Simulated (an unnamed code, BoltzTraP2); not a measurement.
# Band extrema and thermoelectric coefficients of TlBr, part 2 of 5

Aim: where do the bands of TlBr have their extrema, how heavy are electrons and holes, and what Seebeck coefficient follows?

unnamed code; DFT LDA, scalar-relativistic, plane waves, PAW.

So far, gap on the ground-state mesh (eV): step 2 (a first look on a coarse mesh) 2.21; step 3 (relaxing cell and atoms, k-mesh 8×8×6, smearing width 0.02 eV) 1.77. The relaxed cell has a, b, c = 4.257, 11.875, 4.749 Å (conventional setting).

### 5. Tight relaxation

The runs that follow take small differences, which need a base closer to rest than an ordinary relaxation gives.

Contents of input.yaml:

```yaml
crystal:
  lattice:
    - [2.1282940929, -5.9374314774, 0.0]
    - [2.1282940929, 5.9374314774, 0.0]
    - [0.0, 0.0, 4.7490062169]
  atoms:
    - { symbol: Tl, position: [0.3941121067, 0.6058878933, 0.75] }
    - { symbol: Tl, position: [0.6058878933, 0.3941121067, 0.25] }
    - { symbol: Br, position: [0.8619143709, 0.1380856291, 0.25] }
    - { symbol: Br, position: [0.1380856291, 0.8619143709, 0.75] }
kpoints:
  mp_grid: { grid: [8, 8, 6] }
hamiltonian:
  xc: lda
scf:
  occupations: { method: fixed }
output:
  forces: true
  stress: true
  eigenvalues: true
  write_density: true
  write_potential: true
  elf: true
  volumetric_format: npy
relax:
  adjacent_minimum: "off"
  f_tol: 0.001
  max_steps: 60
  cell: { stress_tol: 0.01 }
```

Command:

```
$ dft run input.yaml --threads 2 --pin off --max-ram 5120MiB --backend cpu --events-out ev --progress --plain --runs-dir out
```

Numbers of over 12 decimals in the logs are rounded to 6 here.

Output:

```text
[...]
Crystal: 4 atoms, lattice volume = 120.023 Å³
Basis set: ecut = 420 eV, 2331 PW (Γ)
Bands: 24, of which v1, the nominal top of the filled ones, is band 20 counted from 1 (19 counted from 0)
Symmetry: 8 space group operations
[...]
k-points: 84 of 384
[...]
SCF iter   1: F=—  HF=-27683.875835 eV  |F-HF|=—  |Δ(HF+E_count)|=         —  Δρ=4.66e-3  dr2=2.89e-2  ethr=1.77e-3  ⟨swp⟩=5.2  Hψ=7675  notcnv=0  defer=153
[...]
SCF iter   6: F=-27683.861575 eV  HF=-27683.861575 eV  |F-HF|=2.36e-9  |Δ(HF+E_count)|=   1.57e-7  Δρ=2.84e-6  dr2=1.32e-8  ethr=2.50e-10  ⟨swp⟩=12.0  Hψ=17815  notcnv=0
SCF 1 converged in 6 iterations: F = -27683.861575 eV  dr2 = 1.32e-8
[...]
relax step   1: F+E_penalty+E_count = -27683.86157466 eV  Δ(F+E_penalty+E_count) = +0.000e0 eV  max|allowed force component| = 3.884e-3 eV/Å  Δτ_max = 0.0000 Å  P = -0.002 GPa  Ω = 120.023 Å³  (6 SCF iters, dr2 threshold 1.00e-7 eV, accepted)
Crystal: 4 atoms, lattice volume = 120.024 Å³
[...]
SCF iter   5: F=-27683.861610 eV  HF=-27683.861610 eV  |F-HF|=2.62e-10  |Δ(HF+E_count)|=  1.86e-10  Δρ=4.26e-7  dr2=3.51e-10  ethr=7.13e-12  ⟨swp⟩=9.5  Hψ=14873  notcnv=0
SCF 2 converged in 5 iterations: F = -27683.861610 eV  dr2 = 3.51e-10
relax step   2: F+E_penalty+E_count = -27683.86160997 eV  Δ(F+E_penalty+E_count) = -3.530e-5 eV  max|allowed force component| = 2.173e-3 eV/Å  Δτ_max = 0.0012 Å  P = -0.002 GPa  Ω = 120.024 Å³  energy of the carried Pulay correction = -2.527e-7 eV  (5 SCF iters, dr2 threshold 2.85e-9 eV, accepted)
Crystal: 4 atoms, lattice volume = 120.007 Å³
Basis set: ecut = 420 eV, 2339 PW (Γ)
[...]
SCF iter   5: F=-27683.861683 eV  HF=-27683.861683 eV  |F-HF|=3.64e-11  |Δ(HF+E_count)|=   1.58e-9  Δρ=5.10e-7  dr2=3.79e-10  ethr=5.06e-12  ⟨swp⟩=9.7  Hψ=15305  notcnv=0
SCF 3 converged in 5 iterations: F = -27683.861683 eV  dr2 = 3.79e-10
relax step   3: F+E_penalty+E_count = -27683.86168289 eV  Δ(F+E_penalty+E_count) = -7.293e-5 eV  max|allowed force component| = 1.079e-3 eV/Å  Δτ_max = 0.0018 Å  P = +0.010 GPa  Ω = 120.007 Å³  energy of the carried Pulay correction = +2.998e-6 eV  (5 SCF iters, dr2 threshold 2.02e-9 eV, accepted)
[...]
relax step   4: F+E_penalty+E_count = -27683.86167500 eV  Δ(F+E_penalty+E_count) = +7.897e-6 eV  max|allowed force component| = 1.774e-3 eV/Å  Δτ_max = 0.0025 Å  P = -0.010 GPa  Ω = 120.070 Å³  energy of the carried Pulay correction = -9.125e-6 eV  (5 SCF iters, dr2 threshold 1.34e-9 eV, accepted)
[...]
relax step   5: F+E_penalty+E_count = -27683.86168439 eV  Δ(F+E_penalty+E_count) = -9.389e-6 eV  max|allowed force component| = 5.405e-4 eV/Å  Δτ_max = 0.0008 Å  P = +0.001 GPa  Ω = 120.038 Å³  energy of the carried Pulay correction = -3.060e-6 eV  (5 SCF iters, dr2 threshold 5.29e-10 eV, accepted)
[...]
SCF iter   5: F=-27683.861691 eV  HF=-27683.861691 eV  |F-HF|=7.28e-12  |Δ(HF+E_count)|=  3.64e-12  Δρ=8.93e-9  dr2=1.09e-13  ethr=1.00e-12  ⟨swp⟩=9.5  Hψ=12450  notcnv=0
SCF 6 converged in 5 iterations: F = -27683.861691 eV  dr2 = 1.09e-13
relax step   6: F+E_penalty+E_count = -27683.86169069 eV  Δ(F+E_penalty+E_count) = -6.306e-6 eV  max|allowed force component| = 5.378e-4 eV/Å  Δτ_max = 0.0000 Å  P = +0.001 GPa  Ω = 120.038 Å³  stress off target by 5.73e-3 GPa  SCF on the basis re-selected at this cell (its energy is not comparable with the rows above)  (5 SCF iters)
[...]
SCF converged after 5 iterations
Free energy (F): -27683.861691 eV
[...]
Internal energy: -27683.861691 eV  (E = F + TS)
E sigma→0 (E₀):  -27683.861691 eV
Fermi energy:    5.541395 eV
[...]
--- Forces (eV/Å), atoms counted from 1 ---
  atom   1  Tl     0.00000000    -0.00026236     0.00000000
  atom   2  Tl     0.00000000     0.00026236     0.00000000
  atom   3  Br     0.00000000    -0.00053782     0.00000000
  atom   4  Br     0.00000000     0.00053782     0.00000000
  max |Σ_I F_I| component: 0.00e0 eV/Å
--- Stress (GPa, compression-positive) ---
       -0.000299       0.000000       0.000000
        0.000000       0.005726       0.000000
        0.000000       0.000000      -0.002532
  P = ⅓ Tr σ = 0.0010 GPa (0.010 kbar)
--- Band table (eV; the first three rows and the last of 84) ---
  k-point 0: bands = [... 16 lower, 3.5779, 3.6856, 3.7405, 4.3559, 10.2367, 10.7365, 11.0572, 11.2173]
  k-point 1: bands = [... 16 lower, 3.6786, 3.7839, 4.1054, 4.4031, 9.6400, 10.3881, 10.6869, 11.3684]
  k-point 2: bands = [... 16 lower, 3.9071, 3.9849, 4.8124, 4.9976, 8.5867, 9.5978, 10.0990, 10.5788]
  k-point 83: bands = [... 16 lower, 4.1770, 4.1770, 5.2955, 5.2955, 7.7008, 7.7008, 10.5007, 10.5007]
--- Relaxed structure (5 steps of the walk, 5 accepted, 1 SCFs on fresh bases) ---
[...]
cell:  # Å, volume = 120.0384 Å³
    - [2.136728, -5.940174, 0.0]
    - [2.136728, 5.940174, 0.0]
    - [0.0, 0.0, 4.728703]
  atoms:
    - { symbol: Tl, position: [0.394123, 0.605877, 0.750000] }
    - { symbol: Tl, position: [0.605877, 0.394123, 0.25] }
    - { symbol: Br, position: [0.861486, 0.138514, 0.25] }
    - { symbol: Br, position: [0.138514, 0.861486, 0.750000] }
```

The job ended after 19 s (2 threads of Intel Xeon 6975P-C (Granite Rapids), shared host; peak memory 0.56 GiB; 38 s of CPU time).

The steps of the relaxation:

```
step  energy less that of the first step (eV)  largest force component (eV/Å)  pressure (GPa)  volume (Å³)
   1                                   0.0000                          0.0039            0.00       120.02
   2                                   0.0000                          0.0022            0.00       120.02
   3                                  -0.0001                          0.0011            0.01       120.01
   4                                  -0.0001                          0.0018           -0.01       120.07
   5                                  -0.0001                          0.0005            0.00       120.04
  6*                                  -0.0001                          0.0005            0.00       120.04
```

Relaxation steps marked * repeat the geometry before them on a plane-wave basis chosen anew for their cell, so energy and pressure can jump there.

The run keeps the 8 symmetry operations that it works with, so distortions that break them were not tested.

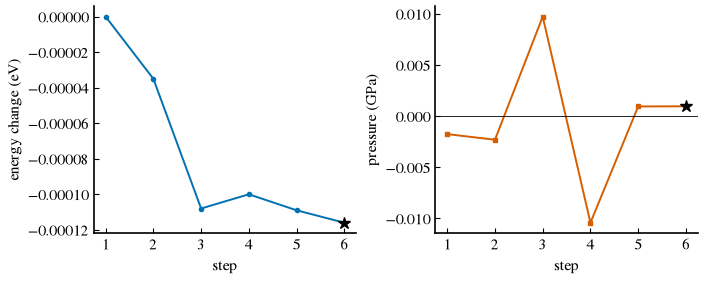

Energy and pressure along the relaxation. Stars mark steps on a basis chosen anew.

```csv
"conventional cell, symmetrised",before,after,change
a (Å),4.257,4.273,+0.4 %
b (Å),11.875,11.880,+0.0 %
c (Å),4.749,4.729,-0.4 %
volume (Å³/atom),30.01,30.01,+0.0 %
```

Final coordinates:

```xyz
4
Lattice="2.1367 -5.9402 0.0000 2.1367 5.9402 0.0000 0.0000 0.0000 4.7287" Properties=species:S:1:pos:R:3 pbc="T T T"
Tl    2.1367    1.2579    3.5465
Tl    2.1367   -1.2579    1.1822
Br    2.1367   -4.2946    1.1822
Br    2.1367    4.2946    3.5465
```

This step gave:

| Property | Result |
| --- | --- |
| free energy | -27683.8617 eV |
| pressure | 9.65e-4 GPa |
| gap on the ground-state mesh | 1.767 eV |
| direct gap on the ground-state mesh | 1.767 eV |

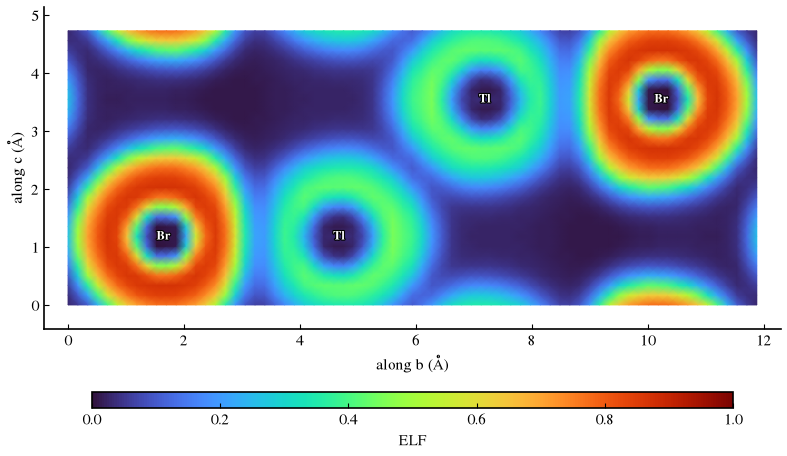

ELF in the bc plane of the conventional cell at fractional x = 0.000, with atoms of Tl and Br within 0.2 Å of it. It is the smooth field of the valence electrons, not physical close to the nuclei.

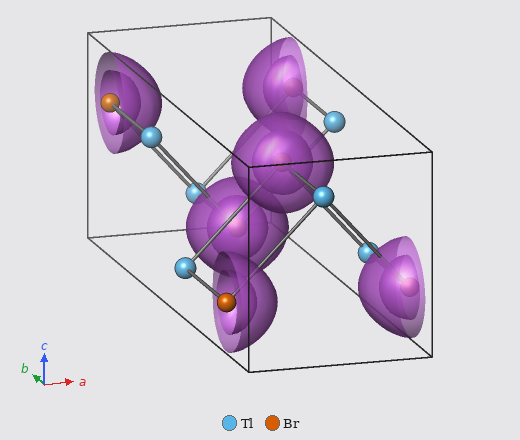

Surface of ELF = 0.8.

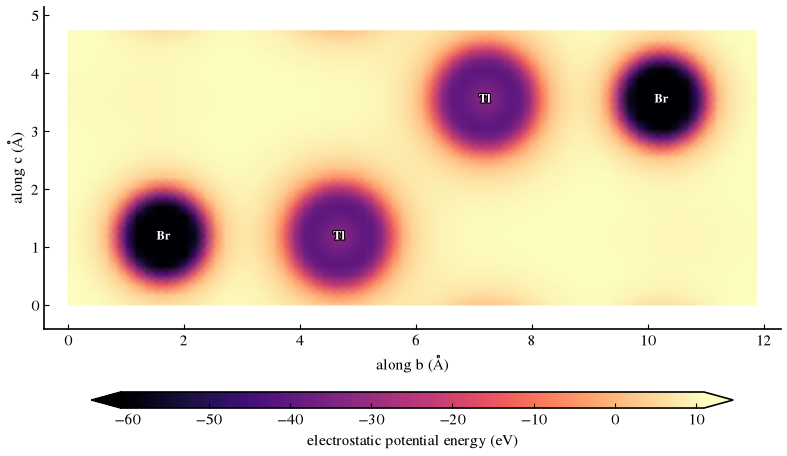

Electrostatic potential energy in the bc plane of the conventional cell at fractional x = 0.000, with atoms of Tl and Br within 0.2 Å of it. With pseudopotentials it is smooth inside the atoms' cores, unlike the true potential.

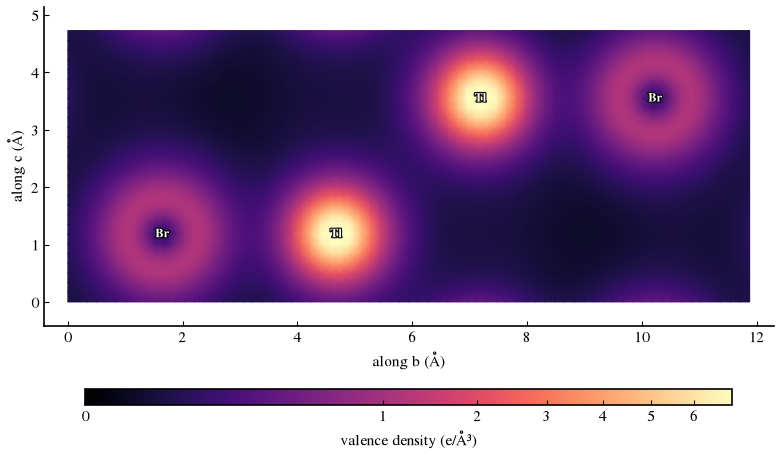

Valence density in the bc plane of the conventional cell at fractional x = 0.000, with atoms of Tl and Br within 0.2 Å of it. It is the smooth field of the valence electrons, not physical close to the nuclei. The colour scale is stretched toward low values.

The cell grew by 0.0 % in volume. From the first step to the last the energy fell by 0.000 eV, across changes of basis, and the largest move was 0.005 Å (Br3 and 1 other atom alike).

### 6. Band mesh and path

A mesh of 14×14×12 points at fixed density shows where the extrema lie and feeds the interpolation.

Contents of input.yaml:

```yaml
crystal:
  lattice:
    - [2.1367276906, -5.9401741779, 0.0]
    - [2.1367276906, 5.9401741779, 0.0]
    - [0.0, 0.0, 4.7287025426]
  atoms:
    - { symbol: Tl, position: [0.3941227123, 0.6058772877, 0.75] }
    - { symbol: Tl, position: [0.6058772877, 0.3941227123, 0.25] }
    - { symbol: Br, position: [0.8614859744, 0.1385140256, 0.25] }
    - { symbol: Br, position: [0.1385140256, 0.8614859744, 0.75] }
kpoints:
  mp_grid: { grid: [8, 8, 6] }
  band_path:
    path:
      - [[0.0, 0.0, 0.0], [-0.5, 0.5, 0.0], [-0.28234745, 0.71765255, 0.0]]
      - [[0.28234745, 0.28234745, 0.0], [0.0, 0.0, 0.0], [0.0, 0.0, 0.5], [0.28234745, 0.28234745, 0.5]]
      - [[-0.28234745, 0.71765255, 0.5], [-0.5, 0.5, 0.5], [-0.5, 0.5, 0.0]]
      - [[0.0, 0.0, 0.0], [0.0, 0.5, 0.0], [0.0, 0.5, 0.5], [0.0, 0.0, 0.5], [-0.5, 0.5, 0.5]]
    npoints: 8
hamiltonian:
  xc: lda
scf:
  occupations: { method: gaussian, width: 0.01 }
  n_extra_bands: 10
output:
  eigenvalues: true
  boltztrap: { nscf_kmesh: [14, 14, 12] }
checkpoint:
  read: start.run
  write: ck
  compress: false
  write_wavefunctions: false
  write_every: 100000
```

Output:

```text
[...]
Crystal: 4 atoms, lattice volume = 120.038 Å³
Basis set: ecut = 420 eV, 2347 PW (Γ)
Bands: 30, of which v1, the nominal top of the filled ones, is band 20 counted from 1 (19 counted from 0)
Symmetry: 8 space group operations
[...]
k-points: 84 of 384
[...]
SCF iter   1: F=—  HF=-27683.861692 eV  |F-HF|=—  |Δ(HF+E_count)|=         —  Δρ=1.07e-6  dr2=6.57e-10  ethr=5.48e-7  ⟨swp⟩=3.8  Hψ=20471  notcnv=0
eigensolver tolerance schedule: the retry pair's looser diagonalisation over-reported the residual by 334020.52 of it (diagonalisation noise at an unbounded share of the residual, at the tolerance the schedule requests for it); recorded, not acted on — ethr = c·dr2/N_el stays at c = 1.0e-1
[...]
SCF iter   2: F=—  HF=-27683.861691 eV  |F-HF|=—  |Δ(HF+E_count)|=   1.76e-6  Δρ=5.52e-7  dr2=2.36e-10  ethr=1.64e-12  ⟨swp⟩=7.6  Hψ=11801  notcnv=0
SCF iter   3: F=-27683.861691 eV  HF=-27683.861691 eV  |F-HF|=3.64e-11  |Δ(HF+E_count)|=  4.73e-11  Δρ=3.59e-7  dr2=8.38e-11  ethr=1.00e-12  ⟨swp⟩=1.1  Hψ=5385  notcnv=0
SCF 1 converged in 3 iterations: F = -27683.861691 eV  dr2 = 8.38e-11
[...]
NSCF: frozen V_eff on 92 k-points
[...]
SCF converged after 3 iterations
Free energy (F): -27683.861691 eV
[...]
Internal energy: -27683.861691 eV  (E = F + TS)
E sigma→0 (E₀):  -27683.861691 eV
Fermi energy:    6.424860 eV
[...]
--- Band table (eV; the first three rows and the last of 84) ---
  k-point 0: bands = [... 16 lower, 3.5779, 3.6856, 3.7405, 4.3559, 10.2367, 10.7365, 11.0572, 11.2173, ... 6 higher]
  k-point 1: bands = [... 16 lower, 3.6786, 3.7839, 4.1054, 4.4031, 9.6400, 10.3881, 10.6869, 11.3684, ... 6 higher]
  k-point 2: bands = [... 16 lower, 3.9071, 3.9849, 4.8124, 4.9976, 8.5867, 9.5978, 10.0990, 10.5788, ... 6 higher]
  k-point 83: bands = [... 16 lower, 4.1770, 4.1770, 5.2955, 5.2955, 7.7008, 7.7008, 10.5007, 10.5007, ... 6 higher]
```

It took 17 s on 2 threads; peak memory 0.88 GiB.

The electronic bands at the labelled points (eV, zero at the Fermi level of the run; v1 is the highest filled band, c1 the lowest empty one):

```
     point     v4     v3     v2     v1    c1    c2    c3    c4
         Γ  -2.85  -2.74  -2.68  -2.07  3.81  4.31  4.63  4.79
         Y  -3.23  -2.38  -1.83  -1.63  1.95  3.67  3.84  5.09
        C0  -2.56  -2.36  -1.44  -1.24  1.46  1.85  1.91  2.90
jump to Σ0  -2.56  -2.36  -1.44  -1.24  1.46  1.85  1.91  2.90
         Γ  -2.85  -2.74  -2.68  -2.07  3.81  4.31  4.63  4.79
         Z  -2.36  -2.36  -1.10  -1.10  2.08  2.08  3.56  3.56
        A0  -3.15  -3.15  -2.25  -2.25  2.72  2.72  4.70  4.70
jump to E0  -3.15  -3.15  -2.25  -2.25  2.72  2.72  4.70  4.70
         T  -2.25  -2.25  -1.13  -1.13  1.28  1.28  4.08  4.08
         Y  -3.23  -2.38  -1.83  -1.63  1.95  3.67  3.84  5.09
 jump to Γ  -2.85  -2.74  -2.68  -2.07  3.81  4.31  4.63  4.79
         S  -2.72  -2.46  -1.40  -1.35  1.54  1.85  1.95  2.75
         R  -3.83  -3.83  -2.20  -2.20  3.07  3.07  4.31  4.31
         Z  -2.36  -2.36  -1.10  -1.10  2.08  2.08  3.56  3.56
         T  -2.25  -2.25  -1.13  -1.13  1.28  1.28  4.08  4.08
```

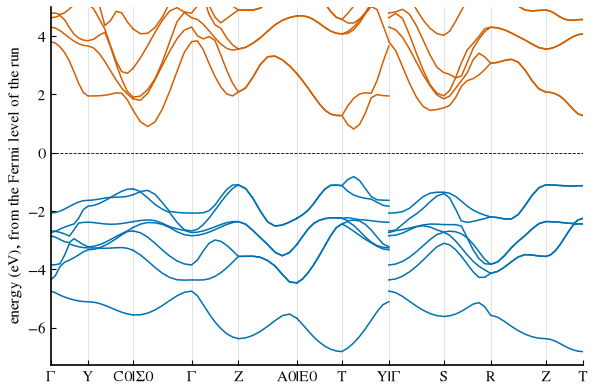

Electronic bands along the path; lines of filled and empty bands in two colours.

The path shows a direct gap of 1.63 eV (valence top between T and Y, conduction bottom between T and Y).

### 7. Search between mesh points

An extremum need not lie on a mesh point. Small steps around each candidate give slope and curvature, and a Newton step moves towards the true extremum.

input.yaml, the sections that differ from step 6:

```yaml
kpoints:
  mp_grid: { grid: [8, 8, 6] }
output:
  eigenvalues: true
  eigenstates:
    kpoints:
      - [-0.5, -0.5, 0.333333333]
      - [-0.481172358, -0.481172358, 0.333333333]
      - [-0.552341473, -0.447658527, 0.333333333]
      - [-0.5, -0.5, 0.375]
      - [-0.523697857, -0.449675836, 0.333333333]
      - [-0.449675836, -0.523697857, 0.333333333]
      - [-0.486686846, -0.486686846, 0.362796116]
      - [-0.486686846, -0.486686846, 0.303870551]
      [... 49 more points cut here ...]
# crystal, hamiltonian, scf, checkpoint: as in step 6
```

Output:

```text
[...]
Crystal: 4 atoms, lattice volume = 120.038 Å³
Basis set: ecut = 420 eV, 2347 PW (Γ)
Bands: 30, of which v1, the nominal top of the filled ones, is band 20 counted from 1 (19 counted from 0)
Symmetry: 8 space group operations
[...]
k-points: 84 of 384
[...]
SCF iter   3: F=-27683.861691 eV  HF=-27683.861691 eV  |F-HF|=3.64e-11  |Δ(HF+E_count)|=  4.73e-11  Δρ=3.59e-7  dr2=8.38e-11  ethr=1.00e-12  ⟨swp⟩=1.1  Hψ=5385  notcnv=0
SCF 1 converged in 3 iterations: F = -27683.861691 eV  dr2 = 8.38e-11
[...]
SCF converged after 3 iterations
Free energy (F): -27683.861691 eV
[...]
Internal energy: -27683.861691 eV  (E = F + TS)
E sigma→0 (E₀):  -27683.861691 eV
Fermi energy:    6.424860 eV
[...]
--- Band table (eV; the first three rows and the last of 84) ---
  k-point 0: bands = [... 16 lower, 3.5779, 3.6856, 3.7405, 4.3559, 10.2367, 10.7365, 11.0572, 11.2173, ... 6 higher]
  k-point 1: bands = [... 16 lower, 3.6786, 3.7839, 4.1054, 4.4031, 9.6400, 10.3881, 10.6869, 11.3684, ... 6 higher]
  k-point 2: bands = [... 16 lower, 3.9071, 3.9849, 4.8124, 4.9976, 8.5867, 9.5978, 10.0990, 10.5788, ... 6 higher]
  k-point 83: bands = [... 16 lower, 4.1770, 4.1770, 5.2955, 5.2955, 7.7008, 7.7008, 10.5007, 10.5007, ... 6 higher]
```

The job ended after 5.8 s (2 threads; peak memory 0.56 GiB; 11 s of CPU time).

### 8. Locating the extrema

input.yaml, the sections that differ from step 7:

```yaml
output:
  eigenvalues: true
  eigenstates:
    kpoints:
      - [-0.5, -0.5, 0.376875632]
      - [-0.493724119, -0.493724119, 0.376875632]
      - [-0.517447158, -0.482552842, 0.376875632]
      - [-0.5, -0.5, 0.390764521]
      - [-0.507899286, -0.483225279, 0.376875632]
      - [-0.483225279, -0.507899286, 0.376875632]
      - [-0.495562282, -0.495562282, 0.386696559]
      - [-0.495562282, -0.495562282, 0.367054704]
      [... 49 more points cut here ...]
# crystal, kpoints, hamiltonian, scf, checkpoint: as in step 7
```

Output:

```text
[...]
Crystal: 4 atoms, lattice volume = 120.038 Å³
Basis set: ecut = 420 eV, 2347 PW (Γ)
Bands: 30, of which v1, the nominal top of the filled ones, is band 20 counted from 1 (19 counted from 0)
Symmetry: 8 space group operations
[...]
k-points: 84 of 384
[...]
--- Band table (eV; the first three rows and the last of 84) ---
  k-point 0: bands = [... 16 lower, 3.5779, 3.6856, 3.7405, 4.3559, 10.2367, 10.7365, 11.0572, 11.2173, ... 6 higher]
  k-point 1: bands = [... 16 lower, 3.6786, 3.7839, 4.1054, 4.4031, 9.6400, 10.3881, 10.6869, 11.3684, ... 6 higher]
  k-point 2: bands = [... 16 lower, 3.9071, 3.9849, 4.8124, 4.9976, 8.5867, 9.5978, 10.0990, 10.5788, ... 6 higher]
  k-point 83: bands = [... 16 lower, 4.1770, 4.1770, 5.2955, 5.2955, 7.7008, 7.7008, 10.5007, 10.5007, ... 6 higher]
[key lines of the parts left out:]
SCF converged after 3 iterations
Free energy (F): -27683.861691 eV
Fermi energy:    6.424860 eV
```

The job ended after 6.6 s (2 threads; peak memory 0.55 GiB).

(Continued in part 3 of 5.)

[Launcher and loader lines and one remark on files are left out of these logs.]

[Logs are printed without paths, hosts, clocks, repeated set-up lines and the standing remarks that a program may print on its own settings, such as how far it seeks lower states.]

[Hosts, paths, dates, database ids (printed as entryN), source tags and the programs' standing remarks are cut or masked in the printed files.]
